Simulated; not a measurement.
## Single-point calculation of Si9O17 (charge +1) (part 1 of 2)

- system: Si9O17 (defect cell, 26 atoms in the cell, total charge +1)
- method: DFT, PBE, plane waves, PAW, spin-polarised

The structure derives from a Materials Project entry. Figures and captions count atoms from 1; the log counts them from 0 in places.

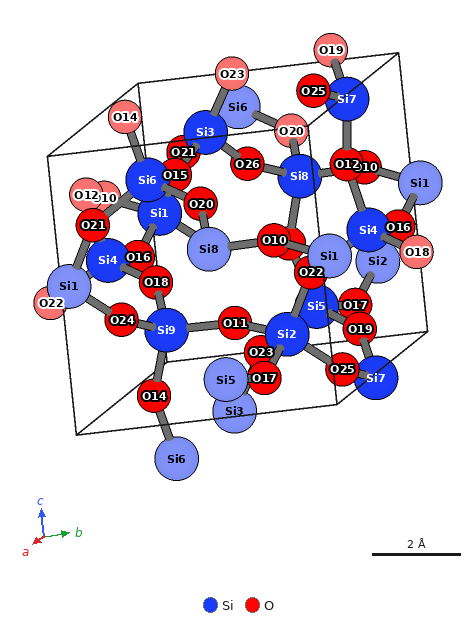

The structure (ball-and-stick view of the cell of the calculation, seen slightly off an axis; neighbours outside the cell are drawn fainter; atoms are numbered from 1 in the order of the input). An atom can appear more than once, as a periodic image. Near neighbours in the periodic cell (some may lie outside the picture): Si has 4 O at 1.61 to 1.66 Å; Si has 3 O at 1.59 to 1.61 Å; O has 2 Si at 1.59 to 1.66 Å.

Input file:
```yaml
crystal:
  lattice:
    - [5.0184321386, 0.0, -5.5095000335]
    - [-2.5092160693, -4.3460897192, -5.5095000335]
    - [-2.5092160693, 4.3460897192, -5.5095000335]
  atoms:
    - { symbol: Si, position: [0.0660604073, 0.0555076878, 0.5446009452] }
    - { symbol: Si, position: [0.7378193254, 0.7414770467, 0.2116468752] }
    - { symbol: Si, position: [0.3926339901, 0.3833620356, 0.8847041014], spin: 0.5 }
    - { symbol: Si, position: [0.5065673036, 1.0055570525, 0.4966798433] }
    - { symbol: Si, position: [0.1774874544, 0.6553441526, 0.1741779992] }
    - { symbol: Si, position: [0.8381276163, 0.3107148112, 0.8391656806] }
    - { symbol: Si, position: [0.4416996643, 0.9506508069, 0.9551256784], spin: 0.5 }
    - { symbol: Si, position: [0.0826771852, 0.6073935202, 0.6219677588] }
    - { symbol: Si, position: [0.7643760152, 0.2957082387, 0.2824229803] }
    - { symbol: O, position: [0.0289076948, 0.8368332374, 0.61473828] }
    - { symbol: O, position: [0.6909540006, 0.5303920259, 0.2632644125] }
    - { symbol: O, position: [0.4851320374, 0.9405154776, 0.734247209] }
    - { symbol: O, position: [0.1579363445, 0.5680270706, 0.405106483] }
    - { symbol: O, position: [0.8287264684, 0.246021308, 0.0697248252] }
    - { symbol: O, position: [0.6242082274, 0.3361315941, 0.7977777528] }
    - { symbol: O, position: [0.2981181585, 0.0417053991, 0.4502443158] }
    - { symbol: O, position: [0.9697390162, 0.7243991507, 0.1177967915] }
    - { symbol: O, position: [0.5793218187, 0.2051661246, 0.4150274261] }
    - { symbol: O, position: [0.2727592798, 0.8454866901, 0.0980759186] }
    - { symbol: O, position: [0.8919622824, 0.5220755498, 0.7446794953] }
    - { symbol: O, position: [0.9969466822, 0.1439518719, 0.7365638622] }
    - { symbol: O, position: [0.6627525139, 0.8284579036, 0.4044718814] }
    - { symbol: O, position: [0.323117045, 0.4803077687, 0.0671678551] }
    - { symbol: O, position: [0.9508925758, 0.1983677479, 0.3794808551] }
    - { symbol: O, position: [0.6294525144, 0.8965383063, 0.040360224] }
    - { symbol: O, position: [0.2642876901, 0.4812687877, 0.7282066808] }
  host:
    lattice:
      - [5.0184321386, 0.0, 0.0]
      - [-2.5092160693, 4.3460897192, 0.0]
      - [0.0, 0.0, 5.5095000335]
    atoms:
      - { symbol: Si, position: [0.0, 0.4764209197, 0.3333333333] }
      - { symbol: Si, position: [0.5235790803, 0.5235790803, 0.0] }
      - { symbol: Si, position: [0.4764209197, 0.0, 0.6666666667] }
      - { symbol: O, position: [0.1583702968, 0.7439649916, 0.5389839618] }
      - { symbol: O, position: [0.5855946947, 0.8416297032, 0.8723172951] }
      - { symbol: O, position: [0.2560350084, 0.4144053053, 0.2056506284] }
      - { symbol: O, position: [0.4144053053, 0.2560350084, 0.7943493716] }
      - { symbol: O, position: [0.8416297032, 0.5855946947, 0.1276827049] }
      - { symbol: O, position: [0.7439649916, 0.1583702968, 0.4610160382] }
total_charge: 1
basis:
  xc_grid: 4
kpoints:
  mp_grid: { grid: [2, 2, 2], shift: [0.5, 0.5, 0.5] }
hamiltonian:
  xc: pbe
scf:
  occupations: { method: gaussian, width: 0.01 }
output:
  forces: true
  eigenvalues: true
magnetization:
  spin_polarized: true
```

Launch command:
```bash
dft run input.yaml --threads 4 --pin off --max-ram 10240MiB --backend cpu --events-out ev --progress --plain --runs-dir out
```

The program's output:
```
Engine: dft, x86_64-unknown-linux-gnu
Pseudopotentials: kind: paw
Pseudopotential: Si, paw, valence charge 4, recommended cutoff 420 eV (normal), Si.paw
Pseudopotential: O, paw, valence charge 6, recommended cutoff 420 eV (normal), O.paw
Functional definition: PBE
  parameter kappa = 0.804
  parameter beta = 0.06672455060314922
  exchange = pbe_x(kappa = kappa, mu = beta*pi^2/3)
  correlation = pbe_c(beta = beta)
Crystal: 26 atoms, lattice volume = 360.496 Å³
Basis set: ecut = 420 eV, 7069 PW (Γ), exchange–correlation on 200×200×200 points (64 copies of the dense FFT grid, shifted against one another)
Bands: 95, of which v1, the nominal top of the filled ones, is band 69 counted from 1 (68 counted from 0)
Symmetry: 1 space group operations
Space group: P1 (ITA 1), of the structure as read, at distance tolerance 7.1e-5 Å
Magnetic group: BNS 1.1 (UNI 1), of the structure as read, at distance tolerance 7.1e-5 Å
k-points: 4 of 8 (time reversal used)
Non-local potential: Si, projectors of the file, l = 0: 2, l = 1: 2, l = 2: 2
Non-local potential: O, projectors of the file, l = 0: 2, l = 1: 2, l = 2: 1
PAW form: soft (Blöchl's): semilocal exchange-correlation on the pseudo side does not see the compensation charge
PAW one-centre angular grid: Si, 110 points (default); XC on 64 Gauss nodes
PAW one-centre angular grid: O, 110 points (default); XC on 64 Gauss nodes
Initial density: superposition of atomic densities (chi_scale 0.1, normalization cell, long waves kept (reshape's long-wave potential 0.12 eV rms))
Starting moments: Σ|m| = 1 μB on 2 of 26 sites
Initial wavefunctions: pseudopotential atomic-orbital guess
Functional: x = pbe(κ = 0.804, μ = 0.2195149727645171), c = pbe(β = 0.06672455060314922)
SCF iter   1: F=—  HF=-15417.186375 eV  |F-HF|=—  |Δ(HF+E_count)|=         —  Δρ=6.83e-2 (↑6.83e-2 ↓6.77e-2)  dr2=6.19e1  dr2_m=9.73e-2  M=1.000 μB ∫|m|=1.024 μB  β_m=0.30  ethr=3.10e-3  ⟨swp⟩=6.8  Hψ=3294  notcnv=0  defer=76
preconditioner: auto → Resta (q_TF=auto, 2.322 Å⁻¹)  ε∞=2.7  [insulator: Δε(μ)=0.338 eV  Ē_g=17.633 eV  σ=0.010 eV  W_gap=1.00  n_scr=76 (ndim 8)  ℏωp=22.9 eV  f_vac=0.022  D(μ)=0.00/eV (n_scr^D=0)  ε∞_Penn≈2.7]
spin=Collinear: Resta preconditioning applied to the charge; magnetization (m = ρ↑ − ρ↓) channel mixes plain (no charge-response kernel on spin).
SCF iter   2: F=—  HF=-15401.789885 eV  |F-HF|=—  |Δ(HF+E_count)|=    1.54e1  Δρ=2.93e-2 (↑2.93e-2 ↓2.90e-2)  dr2=1.20e1  dr2_m=5.35e-2  M=1.000 μB ∫|m|=1.022 μB  β_m=0.30  ethr=3.10e-3  ⟨swp⟩=3.0  Hψ=1512  notcnv=0  defer=170
spin-set hold released at iteration 2 (site moments show no strong build): the magnetisation degrees of freedom join the quasi-Newton model from the next iteration; the mixer history was kept
SCF iter   3: F=—  HF=-15399.139142 eV  |F-HF|=—  |Δ(HF+E_count)|=    2.65e0  Δρ=1.63e-2 (↑1.55e-2 ↓1.63e-2)  dr2=1.59e0  dr2_m=2.93e-2  M=1.000 μB ∫|m|=1.032 μB  β_m=0.30  ethr=3.10e-3  ⟨swp⟩=3.4  Hψ=1330  notcnv=0  defer=171
SCF iter   4: F=—  HF=-15399.123529 eV  |F-HF|=—  |Δ(HF+E_count)|=   1.56e-2  Δρ=2.93e-3 (↑2.93e-3 ↓2.44e-3)  dr2=5.33e-2  dr2_m=1.32e-2  M=1.000 μB ∫|m|=1.019 μB  β_m=0.47  ethr=1.16e-3  ⟨swp⟩=3.2  Hψ=1297  notcnv=0  defer=173
SCF iter   5: F=—  HF=-15399.173898 eV  |F-HF|=—  |Δ(HF+E_count)|=   5.04e-2  Δρ=1.55e-3 (↑1.55e-3 ↓1.45e-3)  dr2=1.08e-2  dr2_m=4.13e-3  M=1.000 μB ∫|m|=1.020 μB  β_m=0.72  ethr=3.89e-5  ⟨swp⟩=3.0  Hψ=1025  notcnv=0  defer=173
SCF iter   6: F=—  HF=-15399.202199 eV  |F-HF|=—  |Δ(HF+E_count)|=   2.83e-2  Δρ=7.26e-4 (↑7.26e-4 ↓6.01e-4)  dr2=4.44e-3  dr2_m=1.69e-4  M=1.000 μB ∫|m|=1.028 μB  β_m=0.64  ethr=7.90e-6  ⟨swp⟩=4.0  Hψ=1208  notcnv=0  defer=173
SCF iter   7: F=—  HF=-15399.203073 eV  |F-HF|=—  |Δ(HF+E_count)|=   8.75e-4  Δρ=1.19e-4 (↑1.07e-4 ↓1.19e-4)  dr2=1.29e-4  dr2_m=1.36e-5  M=1.000 μB ∫|m|=1.033 μB  β_m=0.82  ethr=3.24e-6  ⟨swp⟩=3.0  Hψ=1219  notcnv=0  defer=173
SCF iter   8: F=—  HF=-15399.203304 eV  |F-HF|=—  |Δ(HF+E_count)|=   2.30e-4  Δρ=6.41e-5 (↑6.02e-5 ↓6.41e-5)  dr2=4.04e-5  dr2_m=3.33e-7  M=1.000 μB ∫|m|=1.034 μB  β_m=0.70  ethr=9.38e-8  ⟨swp⟩=2.0  Hψ=1174  notcnv=0  defer=173
SCF iter   9: F=—  HF=-15399.203479 eV  |F-HF|=—  |Δ(HF+E_count)|=   1.75e-4  Δρ=1.81e-5 (↑1.53e-5 ↓1.81e-5)  dr2=2.80e-6  dr2_m=1.26e-7  M=1.000 μB ∫|m|=1.034 μB  β_m=0.74  ethr=2.95e-8  ⟨swp⟩=2.0  Hψ=1219  notcnv=0  defer=173
SCF iter  10: F=—  HF=-15399.203481 eV  |F-HF|=—  |Δ(HF+E_count)|=   2.32e-6  Δρ=5.02e-6 (↑4.19e-6 ↓5.02e-6)  dr2=2.68e-7  dr2_m=1.62e-8  M=1.000 μB ∫|m|=1.034 μB  β_m=0.86  ethr=2.05e-9  ⟨swp⟩=2.0  Hψ=985  notcnv=0  defer=173
SCF iter  11: F=—  HF=-15399.203482 eV  |F-HF|=—  |Δ(HF+E_count)|=   5.73e-7  Δρ=3.08e-6 (↑2.97e-6 ↓3.08e-6)  dr2=9.53e-8  dr2_m=7.82e-10  M=1.000 μB ∫|m|=1.034 μB  β_m=0.73  ethr=7.30e-11  ⟨swp⟩=15.8  Hψ=4891  notcnv=0
SCF iter  12: F=-15399.203482 eV  HF=-15399.203482 eV  |F-HF|=1.12e-9  |Δ(HF+E_count)|=   5.86e-9  Δρ=8.11e-7 (↑7.86e-7 ↓8.11e-7)  dr2=6.04e-9  dr2_m=3.30e-10  M=1.000 μB ∫|m|=1.034 μB  ethr=6.95e-11  ⟨swp⟩=4.0  Hψ=2251  notcnv=0
SCF 1 converged in 12 iterations: F = -15399.203482 eV  dr2 = 6.04e-9
  greatest PAW one-centre occupation: 0.865 electrons in one spin orbital (limit 2), on the O atom at site 14 (counted from 0), in its partial waves of l = 0
```

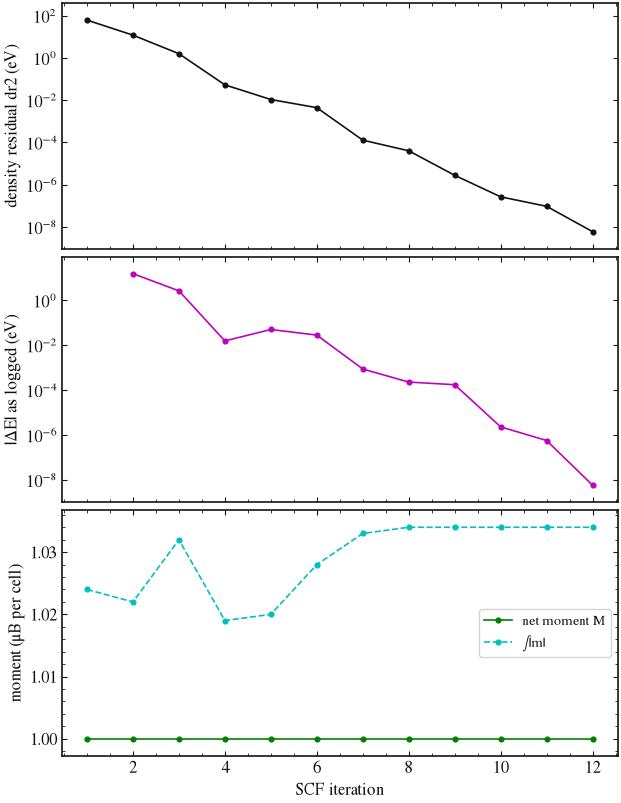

Convergence of the self-consistent field: density residual dr2, size of the energy change and magnetic moment against the SCF iteration. The residual falls at every step. The net moment stays at 1.0 μB per cell.

```
SCF converged after 12 iterations
Magnetization: 1.0000 μB (69.0000 up, 68.0000 down)
Absolute magnetization: 1.0375 μB (∫|ρ↑−ρ↓|, with the PAW one-centre terms)
Spin contamination: 0.0020 ħ² per cell (⟨S²⟩ above its minimum at these occupations)
Per-site moments (μB) at R_I (Å): [(3.91766789302593e-5, 0.6699147583712264), (0.001538041887533357, 0.6680775385195146), (0.030249099455616473, 0.6561648229452176), (0.00040370360958108103, 0.6655237819669544), (0.0022877910432972325, 0.6639085214922121), (0.000900967404609671, 0.6657009318038138), (0.0338447180402784, 0.6578277525841294), (0.0010187288873812453, 0.66562573323723), (3.983199595492102e-5, 0.6690660564375993), (0.0031092965037317166, 0.66562573323723), (0.0023493322713162837, 0.6680775385195146), (0.04771294731752649, 0.6578277525841294), (0.0023436577437322245, 0.6639085214922121), (0.0007410833900595321, 0.6657009318038138), (0.054421472178198683, 0.6605333463734265), (0.0016694658875556535, 0.6679591118276654), (0.001813959707410241, 0.6659786727258037), (-8.923058709094317e-5, 0.6655237819669544), (0.023405366235006365, 0.6617357011524864), (0.003780324965174497, 0.6696505674516727), (0.0008824332395118505, 0.6674583675678686), (0.0020280345434266303, 0.671228508754644), (0.024120975769409223, 0.6622946459164631), (0.0008551482931272275, 0.6699147583712264), (0.0402456892569889, 0.6609878138313519), (0.03901566511275704, 0.6561648229452176)]
Free energy (F): -15399.203482 eV
Harris-Foulkes:  -15399.203482 eV  (|F-HF|=1.12e-9)
Internal energy: -15399.203482 eV  (E = F + TS)
E sigma→0 (E₀):  -15399.203482 eV
Fermi energy:    3.304891 eV
```

Run time: the run behind this (26 atoms in its input) took 8.8 s of wall time on 4 threads of Intel Xeon Platinum 8488C (Sapphire Rapids), with a peak memory of 1.3 GiB. The machine was shared with other jobs. The program was a development build.
